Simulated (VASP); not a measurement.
# A slab model of the (1 1 1) face of HgF2

Aim: model the (1 1 1) face of HgF2 by a slab and find how far its highest filled level lies below the vacuum. The start is a cell from a database of measured crystal structures.

Main program and level: VASP 6.6.1; PBEsol; plane waves and PAW (Hg, F), in the first sound run; inputs show where later runs differ.

The database entry behind the starting cell differs from later determinations by our own check (an entry of 1933 in kX units), so it need not match the best structure at ambient conditions.

### 1. Set-up

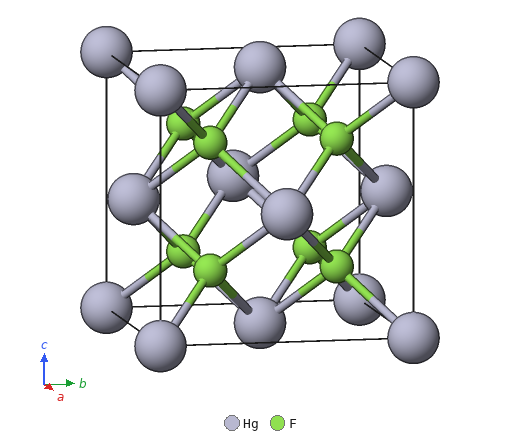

Start, viewed slightly off an axis; mercury light grey, fluorine green. This picture shows the conventional cell, with its axes. Some periodic images of atoms are drawn too.

### 2. The bulk reference

The surface energy counts from the bulk crystal, run with the slab's cutoff and functional on a dense mesh.

INCAR

```
SYSTEM = HgF2
PREC = Normal
ENCUT = 400
EDIFF = 1E-05
NELM = 120
ISMEAR = 0
SIGMA = 0.05
LREAL = .FALSE.
ALGO = Fast
GGA = PS
NBANDS = 19
LORBIT = 11
LWAVE = .FALSE.
LCHARG = .FALSE.
KPAR = 2
```

POSCAR

```
HgF2
1.0
    0.0000000000      2.7700000000      2.7700000000
    2.7700000000      0.0000000000      2.7700000000
    2.7700000000      2.7700000000      0.0000000000
Hg F
1 2
Direct
    0.0000000000      0.0000000000      0.0000000000
    0.7500000000      0.7500000000      0.7500000000
    0.2500000000      0.2500000000      0.2500000000
```

KPOINTS

```
Automatic mesh
0
Gamma
10 10 10
0 0 0
```

Potentials, in the order of the species: Hg and F (PBE family, release 64).

On the command line:

```
mpirun -np 2 vasp_std
```

What it wrote:

```text
[banner, memory and clock lines left out]
running    2 mpi-ranks, on    1 nodes
 distrk:  each k-point on    1 cores,    2 groups
 distr:  one band on    1 cores,    1 groups

 POSCAR found type information on POSCAR HgF
 POSCAR found :  2 types and       3 ions
|                                                                             |
|               ----> ADVICE to this user running VASP <----                  |
|                                                                             |
|     You enforced a specific xc type in the INCAR file but a different       |
|     [... a line on the potential file left out ...]
|     I HOPE YOU KNOW WHAT YOU ARE DOING!                                     |
|                                                                             |

 LDA part: xc-table for (Slater+PW92), standard interpolation
 POSCAR, INCAR and KPOINTS ok, starting setup
 FFT: planning ... GRIDC
 FFT: planning ... GRID_SOFT
 FFT: planning ... GRID
 WAVECAR not read
 entering main loop
       N       E                     dE             d eps       ncg     rms          rms(c)
DAV:   1     0.168362113340E+03    0.16836E+03   -0.13203E+04  1864   0.110E+03
DAV:   2    -0.312860957505E+01   -0.17149E+03   -0.16580E+03  1933   0.311E+02
DAV:   3    -0.100725470973E+02   -0.69439E+01   -0.69209E+01  1971   0.680E+01
DAV:   4    -0.101008299659E+02   -0.28283E-01   -0.28281E-01  1930   0.455E+00
DAV:   5    -0.101009219319E+02   -0.91966E-04   -0.91966E-04  2001   0.235E-01    0.103E+01
RMM:   6    -0.877508576899E+01    0.13258E+01   -0.32883E+00  1808   0.122E+01    0.966E+00
RMM:   7    -0.871991564629E+01    0.55170E-01   -0.12230E-01  1914   0.305E+00    0.464E+00
RMM:   8    -0.869036924961E+01    0.29546E-01   -0.55886E-02  1843   0.235E+00    0.107E+00
RMM:   9    -0.868879459558E+01    0.15747E-02   -0.38793E-03  1930   0.646E-01    0.119E-01
RMM:  10    -0.868902215352E+01   -0.22756E-03   -0.18379E-03  1959   0.319E-01    0.853E-02
RMM:  11    -0.868893415846E+01    0.87995E-04   -0.18713E-04  1872   0.103E-01    0.222E-02
RMM:  12    -0.868894132023E+01   -0.71618E-05   -0.32231E-05  1598   0.501E-02
   1 F= -.86889413E+01 E0= -.86889413E+01  d E =-.509943E-11
```

Run time: 3.6 s. Hardware: 2 MPI ranks of AMD EPYC 9R45, shared host; peak memory 0.22 GiB; 6 s of CPU time.

The logs omit lines about the potential files and the build; timing stands in the text.

From OUTCAR (step 2):

```text
ion  position               nearest neighbor table
   1  0.000  0.000  0.000-   2 2.40   3 2.40   2 2.40   2 2.40   2 2.40   3 2.40   3 2.40   3 2.40

  LATTYP: Found a face centered cubic cell.
 ALAT       =     5.5400000000

 Subroutine GETGRP returns: Found 48 space group operations
 (whereof 48 operations were pure point group operations)

The static configuration has the point symmetry O_h .

 Found     47 irreducible k-points:

   k-points           NKPTS =     47   k-points in BZ     NKDIM =     47   number of bands    NBANDS=     19

   dimension x,y,z NGX =    20 NGY =   20 NGZ =   20
   dimension x,y,z NGXF=    40 NGYF=   40 NGZF=   40

   ENCUT  =  400.0 eV  29.40 Ry    5.42 a.u.   6.39  6.39  6.39*2*pi/ulx,y,z

   NELECT =      26.0000    total number of electrons

 k-points in reciprocal lattice and weights: Automatic mesh
   0.00000000  0.00000000  0.00000000       0.001
   0.10000000  0.00000000  0.00000000       0.008
   0.20000000  0.00000000  0.00000000       0.008
   0.30000000  0.00000000  0.00000000       0.008
   0.40000000  0.00000000  0.00000000       0.008
   0.50000000  0.00000000  0.00000000       0.004
   0.10000000  0.10000000  0.00000000       0.006
   0.20000000  0.10000000  0.00000000       0.024
   0.30000000  0.10000000  0.00000000       0.024
[...]
-0.30000000  0.40000000  0.20000000       0.024
  -0.30000000  0.50000000  0.20000000       0.012

 average (electrostatic) potential at core
       1 -40.7233       2 -78.1723       3 -78.1723

 E-fermi :  -0.8755

 k-point     1 :       0.0000    0.0000    0.0000
  band No.  band energies     occupation
    ...
      9      -2.6053      2.00000
     10      -2.6053      2.00000
     11      -1.0798      2.00000
     12      -1.0793      2.00000
     13      -1.0793      2.00000
     14      -0.3133      0.00000
     15      10.5903      0.00000
     16      10.5903      0.00000
     17      10.5903      0.00000
     18      14.2700      0.00000
    ...

 k-point     2 :       0.1000    0.0000    0.0000
  band No.  band energies     occupation
    ...
      9      -2.6199      2.00000
     10      -2.6193      2.00000
     11      -1.2310      2.00000
     12      -1.1151      2.00000
     13      -1.1146      2.00000
     14       0.1703      0.00000
     15       9.9310      0.00000
     16      10.7254      0.00000
     17      10.7254      0.00000
     18      15.1660      0.00000
    ...

 k-point     3 :       0.2000    0.0000    0.0000
  band No.  band energies     occupation
    ...
      9      -2.7057      2.00000
     10      -2.7051      2.00000
     11      -1.6734      2.00000
     12      -1.1764      2.00000
     13      -1.1760      2.00000
     14       1.1646      0.00000
     15       8.8563      0.00000
     16      11.0906      0.00000
     17      11.0907      0.00000
     18      16.5591      0.00000
    ...

  Total       -2.1789359     -2.1789359     -2.1789359     -0.0000000     -0.0000000      0.0000000
  in kB      -82.1269582    -82.1269582    -82.1269582     -0.0000000     -0.0000000      0.0000000
  external PRESSURE =     -82.1269582 kB  Pullay stress =       0.0000000 kB

  energy-cutoff  :      400.00
  volume of cell :       42.51
      direct lattice vectors                 reciprocal lattice vectors
     0.000000000  2.770000000  2.770000000    -0.180505415  0.180505415  0.180505415
     2.770000000  0.000000000  2.770000000     0.180505415 -0.180505415  0.180505415
     2.770000000  2.770000000  0.000000000     0.180505415  0.180505415 -0.180505415

 POSITION                                       TOTAL-FORCE (eV/Angst)
 -----------------------------------------------------------------------------------
      0.00000      0.00000      0.00000         0.000000      0.000000      0.000000
      4.15500      4.15500      4.15500         0.000000     -0.000000     -0.000000
      1.38500      1.38500      1.38500        -0.000000      0.000000      0.000000
 -----------------------------------------------------------------------------------
    total drift:                                0.000000     -0.000000      0.000000

  FREE ENERGIE OF THE ION-ELECTRON SYSTEM (eV)
  ---------------------------------------------------
  free  energy   TOTEN  =        -8.6889413202 eV

  energy  without entropy=       -8.6889413202  energy(sigma->0) =       -8.68894132

 total charge
# of ion       s       p       d       tot
------------------------------------------
    1        0.378   0.227   9.577  10.182
    2        1.778   4.296   0.000   6.074
    3        1.778   4.296   0.000   6.074
--------------------------------------------------
tot          3.934   8.819   9.577  22.330

[... 3 further parts left out ...]
```

The gap is read on the k-mesh alone, so it is an upper bound where the band edges lie off the mesh. The PAW data sets were made with PBE, which is usual practice but a small mismatch for other functionals.

This step gave:

| Item | Value |
| --- | --- |
| electronic cycles | 12 |
| electrons | 26 |
| free energy (TOTEN) | -8.689 eV |
| Fermi energy | -0.8755 eV |
| metallic | no |
| gap on the k-mesh | 0.7660 eV |
| least direct gap on the k-mesh | 0.7660 eV |

Energy at zero smearing: -8.68894 eV.

(Continued in part 2 of 4.)

[Lines on the potential files, build, host, timing and source positions are cut from VASP's logs without a mark.]

[Logs are printed without paths, hosts, clocks, repeated set-up lines and the standing remarks that a program may print on its own settings, such as how far it seeks lower states.]

[Hosts, paths, dates, database ids (printed as entryN), source tags and the programs' standing remarks are cut or masked in the printed files.]

[Runs that stopped without an error message from VASP are left out.]

[In band tables of VASP the shares of atoms and orbitals are scaled to a sum of 1 inside the atoms' spheres.]
